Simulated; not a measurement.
## Run report: Ti, single-point calculation

System: Ti (1 atom in the cell).
Method: DFT LDA, scalar-relativistic, plane waves, PAW, no spin polarisation.

The structure derives from an entry of the Crystallography Open Database.

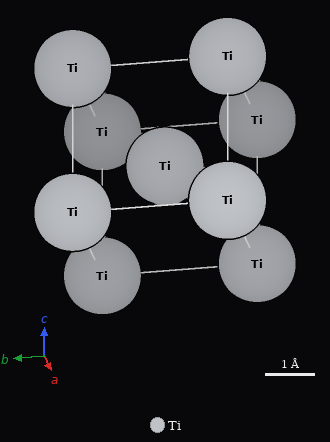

Figure 1. The structure as given in the input (spheres-only view of the cell 2 times as large as that of the calculation, set on its symmetry axes, seen at an oblique angle).

The input
```yaml
crystal:
  lattice:
    - [-1.641, 1.641, 1.641]
    - [1.641, -1.641, 1.641]
    - [1.641, 1.641, -1.641]
  atoms:
    - { symbol: Ti, position: [0.0, 0.0, 0.0] }
basis:
  ecutwfc: 420
kpoints:
  mp_grid: { grid: [8, 8, 8] }
hamiltonian:
  xc: lda
scf:
  occupations: { method: gaussian, width: 0.1 }
output:
  forces: true
  stress: true
  eigenvalues: true
```

Hardware: 1 thread of Arm Neoverse V2, 24 GiB of memory available, shared host.

Launch command:
```bash
dft run input.yaml --threads 1 --pin off --max-ram 3072MiB --backend cpu --events-out ev --progress --plain --runs-dir out
```

The program's output
```
Engine: dft, aarch64-unknown-linux-gnu
Pseudopotentials: kind: paw
Pseudopotential: Ti, paw, valence charge 12, recommended cutoff 420 eV (normal), Ti.paw
Functional definition: SPW92
  exchange = slater_x
  correlation = pw_c
Crystal: 1 atoms, lattice volume = 17.676 Å³
Basis set: ecut = 420 eV, 369 PW (Γ)
Bands: 10, of which v1, the nominal top of the filled ones, is band 6 counted from 1 (5 counted from 0)
Symmetry: 48 space group operations
Space group: Im-3m (ITA 229), of the structure as read, at distance tolerance 2.6e-5 Å
k-points: 29 of 512
Non-local potential: Ti, projectors of the file, l = 0: 3, l = 1: 2, l = 2: 3, l = 3: 1
PAW form: soft (Blöchl's): semilocal exchange-correlation on the pseudo side does not see the compensation charge
PAW frozen core: Ti, regenerated for the run's functional, and the local potential with it (the file was generated under x = pbe(κ = 0.804, μ = 0.2195149727645171), c = pbe(β = 0.06672455060314922))
PAW one-centre angular grid: Ti, 590 points (default); XC on 64 Gauss nodes
Initial density: superposition of atomic densities (neutral atoms: chi_scale 0, normalization atom), corrected by the library's trained network
Initial wavefunctions: pseudopotential atomic-orbital guess
Functional: x = slater, c = lda
SCF iter   1: F=—  HF=-2450.153506 eV  |F-HF|=—  |Δ(HF+E_count)|=         —  Δρ=5.65e-3  dr2=3.46e-3  ethr=1.77e-3  ⟨swp⟩=4.5  Hψ=1565  notcnv=0
preconditioner: auto → none  [metal: Δε(μ)=0.042 eV  Ē_g=4.023 eV  σ=0.100 eV  W_gap=0.23  n_scr=0 (ndim 8)  ℏωp=17.7 eV  f_vac=0.000  D(μ)=2.29/eV (n_scr^D=42)]
SCF iter   2: F=—  HF=-2450.152909 eV  |F-HF|=—  |Δ(HF+E_count)|=   5.96e-4  Δρ=2.83e-3  dr2=6.77e-4  ethr=2.89e-5  ⟨swp⟩=1.0  Hψ=522  notcnv=0
SCF iter   3: F=—  HF=-2450.152916 eV  |F-HF|=—  |Δ(HF+E_count)|=   6.81e-6  Δρ=9.20e-4  dr2=1.52e-4  ethr=5.64e-6  ⟨swp⟩=2.6  Hψ=456  notcnv=0
SCF iter   4: F=—  HF=-2450.152864 eV  |F-HF|=—  |Δ(HF+E_count)|=   5.22e-5  Δρ=1.05e-4  dr2=5.76e-7  ethr=1.27e-6  ⟨swp⟩=2.8  Hψ=470  notcnv=0
SCF iter   5: F=—  HF=-2450.152863 eV  |F-HF|=—  |Δ(HF+E_count)|=   9.16e-7  Δρ=9.36e-6  dr2=1.72e-8  ethr=4.80e-9  ⟨swp⟩=2.1  Hψ=451  notcnv=0
SCF iter   6: F=-2450.152863 eV  HF=-2450.152863 eV  |F-HF|=4.55e-13  |Δ(HF+E_count)|=   5.29e-9  Δρ=7.36e-7  dr2=2.20e-11  ethr=1.44e-10  ⟨swp⟩=2.2  Hψ=928  notcnv=0
SCF 1 converged in 6 iterations: F = -2450.152863 eV  dr2 = 2.20e-11
  greatest PAW one-centre occupation: 0.999 electrons in one spin orbital (limit 2), on the Ti atom at site 0 (counted from 0), in its partial waves of l = 0
```

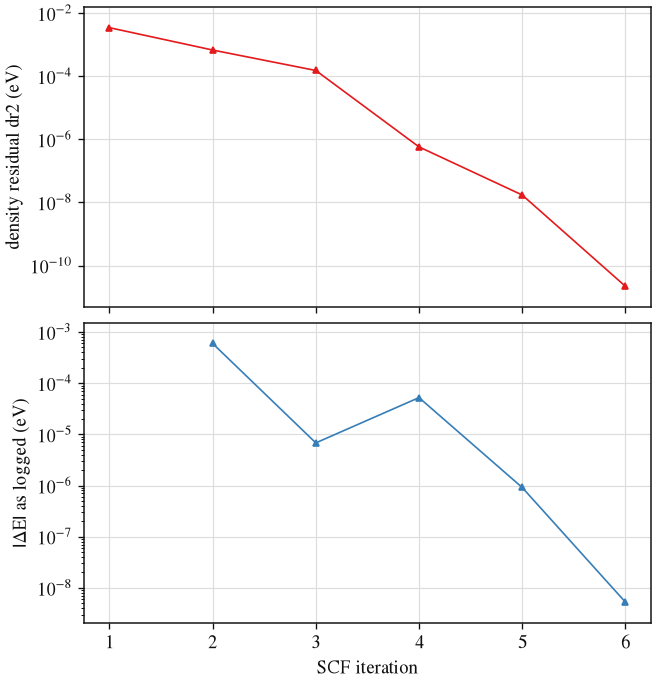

Figure 2. Convergence of the self-consistent field: density residual dr2 and size of the energy change against the SCF iteration. The residual falls at every step.

```
SCF converged after 6 iterations
Free energy (F): -2450.152863 eV
Harris-Foulkes:  -2450.152863 eV  (|F-HF|=4.55e-13)
Internal energy: -2450.141336 eV  (E = F + TS)
E sigma→0 (E₀):  -2450.147100 eV
Entropy (-TS):   -0.011526 eV (-11.526 meV/atom)
Fermi energy:    12.540395 eV
--- Per-component energies (eV) ---
  E_band       = -161.051522
  E_kinetic    = 271.894235
  E_local      = -827.203331  (includes V_loc(G=0)·N_el)
  E_nonlocal   = 12.393677
  E_hartree    = 337.377079
  E_xc         = -96.229630
  E_vxc        = -121.076352  (∫ρ·V_xc dr)
  E_paw        = -999.075913  (= ΣΔE_a)
  E_vpaw       = -171.814108  (= ΣTr[D̂ρ^β])
  E_aug_tail   = 0.000102  (compensation charges beyond the density's cutoff)
  E_ewald      = -1149.623506
  E_core_change = 0.325950  (= ΣΔE_core)
  E_smearing   = -0.011526  (= −TS)
  E_closure    = -0.000000  (closes the sum)
  Σ components = -2450.152863   (vs F -2450.152863, Δ=0.00e0)
--- Forces (eV/Å), atoms counted from 1 ---
  atom   1  Ti     0.00000000     0.00000000    -0.00000000
  max |Σ_I F_I| component: 4.72e-32 eV/Å
--- Stress (GPa, compression-positive) ---
      -10.938707       0.000000      -0.000000
        0.000000     -10.938707      -0.000000
        0.000000       0.000000     -10.938707
  P = ⅓ Tr σ = -10.9387 GPa (-109.387 kbar)
--- Band table (eV; the first three rows and the last of 29) ---
  k-point 0: bands = ["-43.4016", "-19.5829", "-19.5829", "-19.5829", "6.7122", "13.4838", "13.4838", "13.4838", "15.2242", "15.2242"]
  k-point 1: bands = ["-43.3828", "-19.6828", "-19.6139", "-19.5835", "7.2281", "13.2594", "13.3952", "13.8608", "15.0072", "15.2416"]
  k-point 2: bands = ["-43.3372", "-19.9185", "-19.6879", "-19.5849", "8.5644", "12.7602", "12.9859", "14.8747", "14.9385", "15.3229"]
  k-point 28: bands = ["-43.1816", "-20.0359", "-20.0359", "-20.0359", "10.4994", "10.4994", "16.3818", "16.3818", "16.3818", "20.7821"]
```

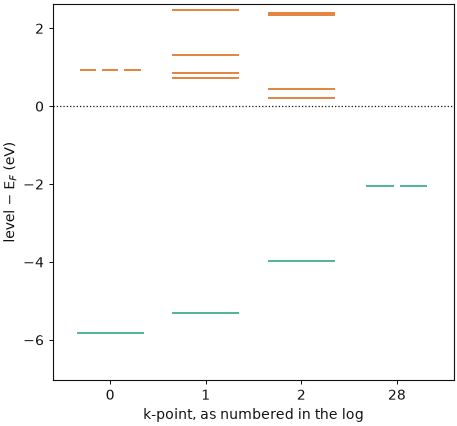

Figure 3. Kohn–Sham levels near the Fermi level (dotted) at the few k-points that the log prints; levels within 0.02 eV of each other stand side by side. The system is metallic on the full mesh.

Summary

```json
{"quantity": "outcome", "value": "converged"}
{"quantity": "space group (tolerance 0.01 Å)", "value": "Im-3m (229)"}
{"quantity": "electrons treated", "value": "12"}
{"quantity": "free energy", "value": "−2450.1529 eV"}
{"quantity": "Fermi energy", "value": "12.540 eV"}
{"quantity": "gap on the k-point mesh", "value": "none (metallic)"}
{"quantity": "pressure", "value": "−10.94 GPa"}
{"quantity": "largest force (length of the vector)", "value": "under 0.001 eV/Å"}
{"quantity": "peak memory", "value": "0.24 GiB"}
```

The cell is under a tension of 10.9 GPa at this level, so it is not at its equilibrium volume.
